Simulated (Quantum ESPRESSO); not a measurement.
# Does YIr₂Si₂ want to be a ferromagnet?

YIr₂Si₂ (space group I4/mmm, No. 139); a = 4.050 Å and c = 9.905 Å. The total spin moment was held at a series of values (the cell holds 5 atoms), computed with PBEsol in Quantum ESPRESSO (a plane-wave cutoff of 544 eV and 10 × 10 × 10 k-points). The second plot shows the slope dE/dM, which is the magnetic field needed to hold each moment (1 meV/μB is 17.3 T). Energies count from the state without a moment.

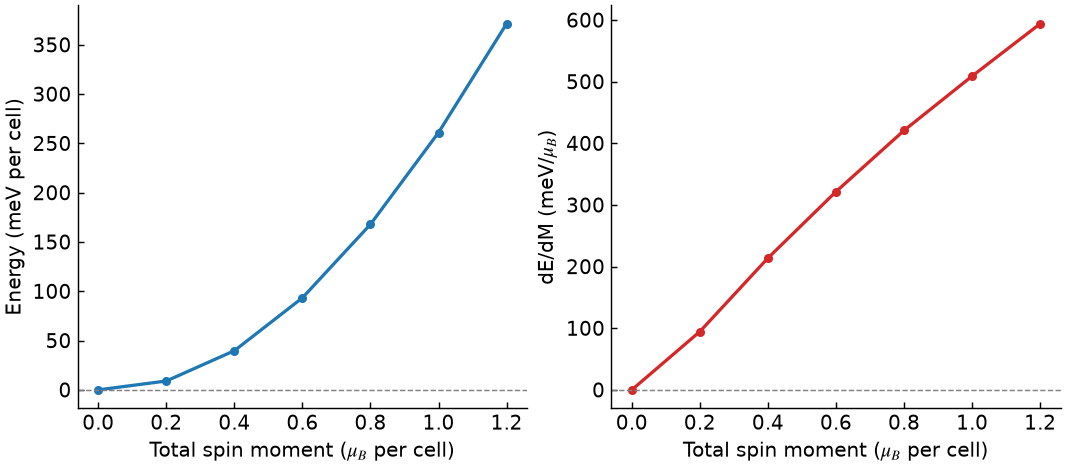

Any uniform moment costs energy: at this level the crystal isn't a ferromagnet. A moment of 0.20 μB per cell costs 9.0 meV and takes a field of about 1600 T to hold. Only uniform moments are compared here; antiferromagnetic orders would need separate runs.

Wall times in the study that this comes from, which may hold more runs than are used here (Quantum ESPRESSO's pw.x, SCF, PBEsol, spin-polarised, YSi2Ir2, 5 atoms, k-mesh 10×10×10, cutoff 544.2 eV): 8 runs, 1.9 to 2.2 min each, on 4 MPI ranks of AMD EPYC 7R13 (Zen 3), shared host.

[This study's Quantum ESPRESSO runs used version 7.5.]
